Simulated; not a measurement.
# Optical response of CaF₂

Fluorite (CaF₂) in the cubic space group Fm3̄m, a = 5.462 Å. The response was computed with PBE, from independent transitions between the bands, on a mesh of 10 × 10 × 10 k-points with the bands interpolated in between, with Gaussian lines of 0.17 eV full width.

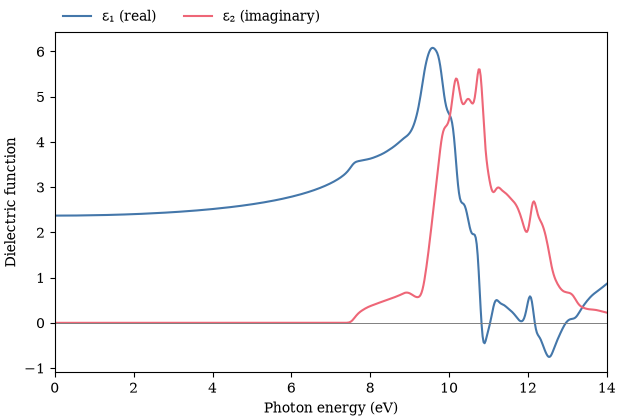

## Exercises

1. What refractive index does the plot give for light well below the gap?
2. At which photon energy is ε₂ largest?

## Answers

1. √2.37 = 1.54.
2. At 10.8 eV, though the peak at 10.2 eV comes close.

No excitons are included, and in a crystal with so wide a gap they dominate the measured onset. Local fields are left out too. The smallest gap of all, 7.30 eV, is indirect; the weak absorption that sets in there needs phonons and is missing here. PBE as a rule gives too small gaps, so direct absorption probably starts at a higher energy in the real crystal.

Run time: 8.7 s on 4 threads of Arm Neoverse N1, shared host (SCF, optical response and bands, PBE, CaF2, 3 atoms, k-mesh 7×7×7, cutoff 420 eV, dense mesh 10×10×10).
